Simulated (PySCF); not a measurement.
# C3H9N: core binding energies at several levels of theory

Aim: compute the core binding energies of C3H9N (`CN(C)C`) at several levels, and see how far they spread and what each costs.

The runs use PySCF 2.14.0, with density-fitted response routines of our own; the level of theory stands in each step. All values are computed, except where a source is named. Atoms are numbered from 0 throughout.

**What was measured.**

Beach, A photoelectron spectroscopic study of bonding in inorganic and organometallic compounds, PhD thesis, LBL 1985 reports, for the gas: N1s binding energy of N1 404.82 eV; C1s binding energy of C0 291.26 eV.

The results are compared with them further down.

## 1. The molecule as given

13 atoms, charge 0, multiplicity 1; geometry from: GFN2-xTB. The atoms were then displaced at random by about 0.01 Å, so the start is not that level's minimum.

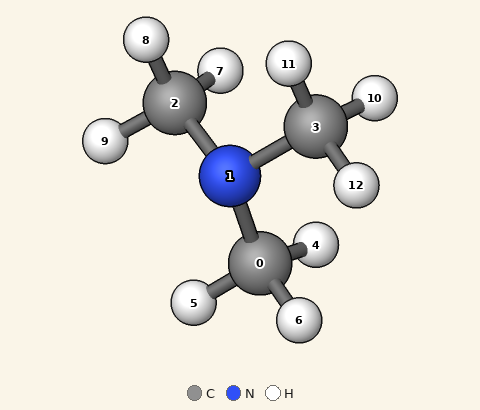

As it starts; carbon grey, nitrogen blue, hydrogen white, atoms numbered.

## 2. Relaxing the molecule at PBE0-D3(BJ)/def2-SVP

The job: settings as JSON, then the geometry in Å.

```
{"job": {"xc": "PBE0", "basis": "def2-SVP", "d3": "d3bj", "grid": 1, "shake": 0.01, "kind": "geom"}, "charge": 0, "multiplicity": 1}
C     -0.336830     1.275250     0.382930
N     -0.142820    -0.126840     0.520240
C      1.245670    -0.455500     0.386250
C     -0.909320    -0.874430    -0.417270
H     -0.067460     1.672410    -0.624950
H      0.216610     1.834070     1.133360
H     -1.403770     1.514120     0.535080
H      1.691380    -0.193390    -0.601360
H      1.396090    -1.516100     0.580290
H      1.827590     0.085560     1.162970
H     -0.704250    -0.657830    -1.456140
H     -0.785190    -1.940160    -0.232380
H     -2.021880    -0.634040    -0.257940
```

Started as:

```bash
> OMP_NUM_THREADS=1 python probes_run.py task.json out
```

The driver reads the jobs from task.json and runs them one after another.

Standard output:

```text
step   0  E = -174.13308533  max force = 0.047922
step   1  E = -174.13617408  max force = 0.006269
step   2  E = -174.13674099  max force = 0.001806
step   3  E = -174.13694353  max force = 0.001716
step   4  E = -174.13705017  max force = 0.001488
step   5  E = -174.13708954  max force = 0.000612
step   6  E = -174.13709287  max force = 0.000269
optimisation converged
```

Wall time 20 s (1 thread of Arm Neoverse V1, shared host); peak memory 0.42 GiB.

The steps of the relaxation:

| step | energy from step 0 (eV) | largest force component (eV/Å) |
| --- | --- | --- |
| 0 | 0.0000 | 2.4642 |
| 1 | -0.0840 | 0.3224 |
| 2 | -0.0995 | 0.0929 |
| 3 | -0.1050 | 0.0882 |
| 4 | -0.1079 | 0.0765 |
| 5 | -0.1090 | 0.0315 |
| 6 | -0.1091 | 0.0138 |

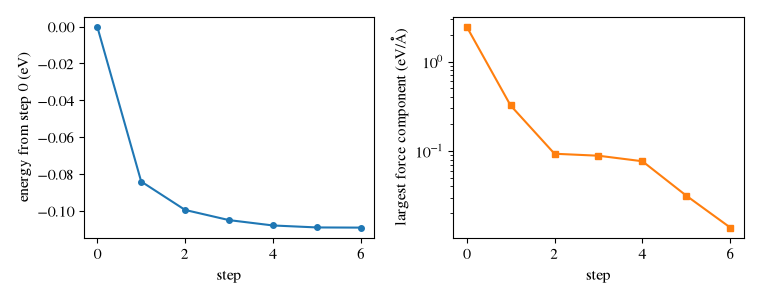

Energy and force, step by step.

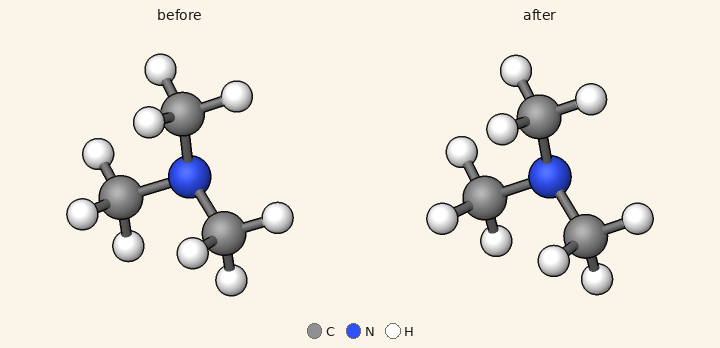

Before and after, at one scale.

Distances of close pairs at the start and the end, largest changes first:

| bond | before (Å) | after (Å) | change (Å) |
| --- | --- | --- | --- |
| C3–H12 | 1.149 | 1.101 | -0.048 |
| C3–H10 | 1.081 | 1.116 | +0.035 |
| C0–N1 | 1.422 | 1.438 | +0.016 |
| N1–C3 | 1.423 | 1.438 | +0.015 |
| C0–H5 | 1.087 | 1.101 | +0.014 |
| C2–H8 | 1.089 | 1.101 | +0.013 |
| C3–H11 | 1.089 | 1.101 | +0.012 |
| C2–H9 | 1.111 | 1.101 | -0.010 |

The next job starts from the end point, and lists it.

| at the end point | value |
| --- | --- |
| point group (found at 0.08 Å tolerance) | C3v |
| rotational constants (GHz, main isotopes) | 8.774, 8.768, 4.947 |
| dipole moment (D) | 0.44 |

## 3. X-ray photoelectron lines: SCAN, X2C

The job: settings as JSON, then the geometry in Å.

```
{"job": {"kind": "xps"}, "charge": 0, "multiplicity": 1}
C     -0.594606     1.034356     0.243142
N     -0.312067    -0.372286     0.341012
C      1.074769    -0.673750     0.107620
C     -1.193838    -1.170910    -0.466876
H     -0.425290     1.450816    -0.778056
H      0.041758     1.599704     0.941923
H     -1.644326     1.231076     0.511784
H      1.412387    -0.431580    -0.927815
H      1.264758    -1.745191     0.277161
H      1.709996    -0.106153     0.805549
H     -1.086498    -0.980957    -1.561230
H     -1.001808    -2.241565    -0.295054
H     -2.242610    -0.970400    -0.197214
```

Level: delta-SCF UKS SCAN, pcX-2 on the ionised atom, pcseg-1 elsewhere, spin-free X2C.

Standard output:

```text
ground state, core basis on atom 0 (C), 132 functions
  cycle   1  E = -174.38336942  |g| = 4.19e-01
  cycle   2  E = -174.34002630  |g| = 5.80e-01
  cycle   3  E = -174.43158678  |g| = 8.58e-02
  cycle   4  E = -174.43295566  |g| = 3.28e-02
  cycle   5  E = -174.43317642  |g| = 6.66e-03
  cycle   6  E = -174.43318492  |g| = 1.33e-03
  cycle   7  E = -174.43318574  |g| = 6.00e-04
  cycle   8  E = -174.43318510  |g| = 1.55e-04
  E(ground) = -174.44189988 Eh
hole in C 1s of atom 0
  cycle   1  E = -163.17539036  |g| = 1.50e+00
  cycle   2  E = -162.49503786  |g| = 1.83e+00
  cycle   3  E = -163.68655295  |g| = 3.27e-01
  cycle   4  E = -163.72417415  |g| = 1.01e-01
  cycle   5  E = -163.72808586  |g| = 4.36e-02
  cycle   6  E = -163.72897588  |g| = 1.36e-02
  cycle   7  E = -163.72904707  |g| = 7.32e-03
  cycle   8  E = -163.72907638  |g| = 1.99e-03
  cycle   9  E = -163.72908058  |g| = 9.79e-04
  cycle  10  E = -163.72908095  |g| = 1.47e-04
  E(ion) = -163.73715916 Eh   <S^2> = 0.7708   hole on atom = 1.000   binding energy = 291.291 eV
ground state, core basis on atom 1 (N), 132 functions
  cycle   1  E = -174.44562687  |g| = 7.52e-02
  cycle   2  E = -174.44557616  |g| = 2.78e-02
  cycle   3  E = -174.44557245  |g| = 2.85e-02
  cycle   4  E = -174.44573595  |g| = 3.98e-03
  cycle   5  E = -174.44574018  |g| = 5.97e-04
  cycle   6  E = -174.44574040  |g| = 6.42e-05
  E(ground) = -174.45386850 Eh
hole in N 1s of atom 1
  cycle   1  E = -158.86815809  |g| = 1.87e+00
  cycle   2  E = -158.03198569  |g| = 2.22e+00
  cycle   3  E = -159.51233985  |g| = 4.24e-01
  cycle   4  E = -159.57129763  |g| = 8.49e-02
  cycle   5  E = -159.57387872  |g| = 1.91e-02
  cycle   6  E = -159.57404099  |g| = 7.54e-03
  cycle   7  E = -159.57407299  |g| = 1.34e-03
  cycle   8  E = -159.57407433  |g| = 4.44e-04
  E(ion) = -159.58071175 Eh   <S^2> = 0.7649   hole on atom = 1.000   binding energy = 404.719 eV
```

Run time: 10 s. Hardware: 1 thread of Arm Neoverse V1, shared host; peak memory 0.44 GiB.

The holes in one table. −ε is the ground-state orbital energy:

| hole | stands for | environment | ΔSCF (eV) | −ε (eV) | ⟨S²⟩ | measured (eV) |
| --- | --- | --- | --- | --- | --- | --- |
| C1s on C0 | C0, C2, C3 | methyl carbon bonded to N | 291.29 | 274.0 | 0.771 | 291.26 |
| N1s on N1 | N1 | amine nitrogen | 404.72 | 385.7 | 0.765 | 404.82 |

Measured: gas; Beach, A photoelectron spectroscopic study of bonding in inorganic and organometallic compounds, PhD thesis, LBL 1985.

Each hole run stands for the others of its class of like atoms.

## 4. X-ray photoelectron lines: r2SCAN, X2C

Settings changed since step 3:

```diff
@@ -1,2 +1,2 @@
-{"job": {"kind": "xps"}, "charge": 0, "multiplicity": 1}
+{"job": {"kind": "xps", "xc": "r2SCAN"}, "charge": 0, "multiplicity": 1}
 C     -0.594606     1.034356     0.243142
```

Method: delta-SCF UKS r2SCAN, pcX-2 on the ionised atom, pcseg-1 elsewhere, spin-free X2C.

Standard output:

```text
ground state, core basis on atom 0 (C), 132 functions
  cycle   1  E = -174.37310277  |g| = 3.64e-01
  cycle   2  E = -174.34153604  |g| = 5.08e-01
  cycle   3  E = -174.41065636  |g| = 7.38e-02
  cycle   4  E = -174.41164585  |g| = 2.78e-02
  cycle   5  E = -174.41179775  |g| = 4.67e-03
  cycle   6  E = -174.41180106  |g| = 8.55e-04
  cycle   7  E = -174.41180272  |g| = 2.08e-04
  E(ground) = -174.41216649 Eh
hole in C 1s of atom 0
  cycle   1  E = -163.16224372  |g| = 1.50e+00
  cycle   2  E = -162.46941296  |g| = 1.83e+00
  cycle   3  E = -163.66549192  |g| = 3.20e-01
  cycle   4  E = -163.70401404  |g| = 9.81e-02
  cycle   5  E = -163.70810244  |g| = 3.71e-02
  cycle   6  E = -163.70878571  |g| = 1.05e-02
  cycle   7  E = -163.70883039  |g| = 4.11e-03
  cycle   8  E = -163.70884009  |g| = 1.11e-03
  cycle   9  E = -163.70884077  |g| = 4.32e-04
  E(ion) = -163.70931602 Eh   <S^2> = 0.7659   hole on atom = 1.000   binding energy = 291.239 eV
ground state, core basis on atom 1 (N), 132 functions
  cycle   1  E = -174.42390892  |g| = 7.96e-02
  cycle   2  E = -174.42378963  |g| = 3.15e-02
  cycle   3  E = -174.42367801  |g| = 3.91e-02
  cycle   4  E = -174.42399374  |g| = 2.64e-03
  cycle   5  E = -174.42399482  |g| = 4.03e-04
  E(ground) = -174.42451345 Eh
hole in N 1s of atom 1
  cycle   1  E = -158.85264058  |g| = 1.87e+00
  cycle   2  E = -157.97176149  |g| = 2.24e+00
  cycle   3  E = -159.49041057  |g| = 4.02e-01
  cycle   4  E = -159.54601986  |g| = 8.71e-02
  cycle   5  E = -159.54892149  |g| = 1.34e-02
  cycle   6  E = -159.54899908  |g| = 5.91e-03
  cycle   7  E = -159.54901899  |g| = 1.18e-03
  cycle   8  E = -159.54902023  |g| = 3.84e-04
  E(ion) = -159.54940084 Eh   <S^2> = 0.7634   hole on atom = 1.000   binding energy = 404.772 eV
```

Wall time 10 s (1 thread of Arm Neoverse V1, shared host); peak memory 0.44 GiB.

Binding energies by hole, beside the orbital energy of the ground state; the difference holds orbital relaxation and, for a density functional, its self-interaction error:

| hole | stands for | environment | ΔSCF (eV) | −ε (eV) | ⟨S²⟩ | measured (eV) |
| --- | --- | --- | --- | --- | --- | --- |
| C1s on C0 | C0, C2, C3 | methyl carbon bonded to N | 291.24 | 273.6 | 0.766 | 291.26 |
| N1s on N1 | N1 | amine nitrogen | 404.77 | 385.3 | 0.763 | 404.82 |

Measured: gas; Beach, A photoelectron spectroscopic study of bonding in inorganic and organometallic compounds, PhD thesis, LBL 1985.

Each hole run stands for the others of its class of like atoms.

## 5. X-ray photoelectron lines: B3LYP, X2C

Settings changed since step 4:

```diff
@@ -1,2 +1,2 @@
-{"job": {"kind": "xps", "xc": "r2SCAN"}, "charge": 0, "multiplicity": 1}
+{"job": {"kind": "xps", "xc": "B3LYP"}, "charge": 0, "multiplicity": 1}
 C     -0.594606     1.034356     0.243142
```

Level: delta-SCF UKS B3LYP, pcX-2 on the ionised atom, pcseg-1 elsewhere, spin-free X2C.

Standard output:

```text
ground state, core basis on atom 0 (C), 132 functions
  cycle   1  E = -174.50676409  |g| = 3.19e-01
  cycle   2  E = -174.49394282  |g| = 3.97e-01
  cycle   3  E = -174.53537771  |g| = 5.73e-02
  cycle   4  E = -174.53590846  |g| = 2.54e-02
  cycle   5  E = -174.53603548  |g| = 4.39e-03
  cycle   6  E = -174.53603911  |g| = 6.19e-04
  cycle   7  E = -174.53603883  |g| = 1.35e-04
  E(ground) = -174.53592895 Eh
hole in C 1s of atom 0
  cycle   1  E = -163.28051242  |g| = 1.51e+00
  cycle   2  E = -162.76879970  |g| = 1.74e+00
  cycle   3  E = -163.79807163  |g| = 2.69e-01
  cycle   4  E = -163.82423558  |g| = 7.78e-02
  cycle   5  E = -163.82677228  |g| = 2.80e-02
  cycle   6  E = -163.82714430  |g| = 7.08e-03
  cycle   7  E = -163.82716644  |g| = 2.27e-03
  cycle   8  E = -163.82717059  |g| = 7.33e-04
  cycle   9  E = -163.82717120  |g| = 2.06e-04
  E(ion) = -163.82718316 Eh   <S^2> = 0.7603   hole on atom = 1.000   binding energy = 291.400 eV
ground state, core basis on atom 1 (N), 132 functions
  cycle   1  E = -174.54737597  |g| = 5.24e-02
  cycle   2  E = -174.54733579  |g| = 2.06e-02
  cycle   3  E = -174.54731327  |g| = 2.31e-02
  cycle   4  E = -174.54742135  |g| = 8.14e-04
  cycle   5  E = -174.54742127  |g| = 2.42e-04
  E(ground) = -174.54744533 Eh
hole in N 1s of atom 1
  cycle   1  E = -158.97892656  |g| = 1.88e+00
  cycle   2  E = -158.29281238  |g| = 2.15e+00
  cycle   3  E = -159.63762273  |g| = 3.33e-01
  cycle   4  E = -159.67412654  |g| = 6.68e-02
  cycle   5  E = -159.67562238  |g| = 1.80e-02
  cycle   6  E = -159.67578856  |g| = 2.85e-03
  cycle   7  E = -159.67579359  |g| = 6.83e-04
  cycle   8  E = -159.67579416  |g| = 1.50e-04
  E(ion) = -159.67586454 Eh   <S^2> = 0.7588   hole on atom = 1.000   binding energy = 404.676 eV
```

Wall time 9.5 s (1 thread of Arm Neoverse V1, shared host); peak memory 0.51 GiB.

The holes in one table. −ε is the ground-state orbital energy:

| hole | stands for | environment | ΔSCF (eV) | −ε (eV) | ⟨S²⟩ | measured (eV) |
| --- | --- | --- | --- | --- | --- | --- |
| C1s on C0 | C0, C2, C3 | methyl carbon bonded to N | 291.40 | 277.4 | 0.760 | 291.26 |
| N1s on N1 | N1 | amine nitrogen | 404.68 | 389.5 | 0.759 | 404.82 |

Measured: gas; Beach, A photoelectron spectroscopic study of bonding in inorganic and organometallic compounds, PhD thesis, LBL 1985.

Each hole run stands for the others of its class of like atoms.

## 6. X-ray photoelectron lines: PBE0, X2C

Settings changed since step 5:

```diff
@@ -1,2 +1,2 @@
-{"job": {"kind": "xps", "xc": "B3LYP"}, "charge": 0, "multiplicity": 1}
+{"job": {"kind": "xps", "xc": "PBE0"}, "charge": 0, "multiplicity": 1}
 C     -0.594606     1.034356     0.243142
```

Method: delta-SCF UKS PBE0, pcX-2 on the ionised atom, pcseg-1 elsewhere, spin-free X2C.

Standard output:

```text
ground state, core basis on atom 0 (C), 132 functions
  cycle   1  E = -174.29146454  |g| = 2.69e-01
  cycle   2  E = -174.28980046  |g| = 2.92e-01
  cycle   3  E = -174.31203436  |g| = 4.59e-02
  cycle   4  E = -174.31237690  |g| = 2.06e-02
  cycle   5  E = -174.31246071  |g| = 3.67e-03
  cycle   6  E = -174.31246323  |g| = 5.38e-04
  cycle   7  E = -174.31246331  |g| = 9.84e-05
  E(ground) = -174.31234185 Eh
hole in C 1s of atom 0
  cycle   1  E = -163.07986637  |g| = 1.51e+00
  cycle   2  E = -162.71010965  |g| = 1.61e+00
  cycle   3  E = -163.59865367  |g| = 2.57e-01
  cycle   4  E = -163.62314919  |g| = 6.81e-02
  cycle   5  E = -163.62511162  |g| = 2.37e-02
  cycle   6  E = -163.62538059  |g| = 6.13e-03
  cycle   7  E = -163.62539937  |g| = 2.30e-03
  cycle   8  E = -163.62540429  |g| = 8.03e-04
  cycle   9  E = -163.62540529  |g| = 2.01e-04
  E(ion) = -163.62540414 Eh   <S^2> = 0.7636   hole on atom = 1.000   binding energy = 290.806 eV
ground state, core basis on atom 1 (N), 132 functions
  cycle   1  E = -174.32504675  |g| = 7.27e-02
  cycle   2  E = -174.32502177  |g| = 2.02e-02
  cycle   3  E = -174.32498774  |g| = 2.40e-02
  cycle   4  E = -174.32510386  |g| = 1.32e-03
  cycle   5  E = -174.32510449  |g| = 2.27e-04
  E(ground) = -174.32510777 Eh
hole in N 1s of atom 1
  cycle   1  E = -158.77089510  |g| = 1.88e+00
  cycle   2  E = -158.22577218  |g| = 2.03e+00
  cycle   3  E = -159.43251689  |g| = 3.20e-01
  cycle   4  E = -159.46683544  |g| = 5.96e-02
  cycle   5  E = -159.46806619  |g| = 1.47e-02
  cycle   6  E = -159.46817779  |g| = 2.88e-03
  cycle   7  E = -159.46818364  |g| = 8.20e-04
  cycle   8  E = -159.46818500  |g| = 1.58e-04
  E(ion) = -159.46823286 Eh   <S^2> = 0.7609   hole on atom = 1.000   binding energy = 404.276 eV
```

Run time: 8.9 s. Hardware: 1 thread of Arm Neoverse V1, shared host; peak memory 0.51 GiB.

The holes in one table. −ε is the ground-state orbital energy:

| hole | stands for | environment | ΔSCF (eV) | −ε (eV) | ⟨S²⟩ | measured (eV) |
| --- | --- | --- | --- | --- | --- | --- |
| C1s on C0 | C0, C2, C3 | methyl carbon bonded to N | 290.81 | 278.7 | 0.764 | 291.26 |
| N1s on N1 | N1 | amine nitrogen | 404.28 | 391.4 | 0.761 | 404.82 |

Measured: gas; Beach, A photoelectron spectroscopic study of bonding in inorganic and organometallic compounds, PhD thesis, LBL 1985.

Each hole run stands for the others of its class of like atoms.

(Continued in part 2 of 3.)
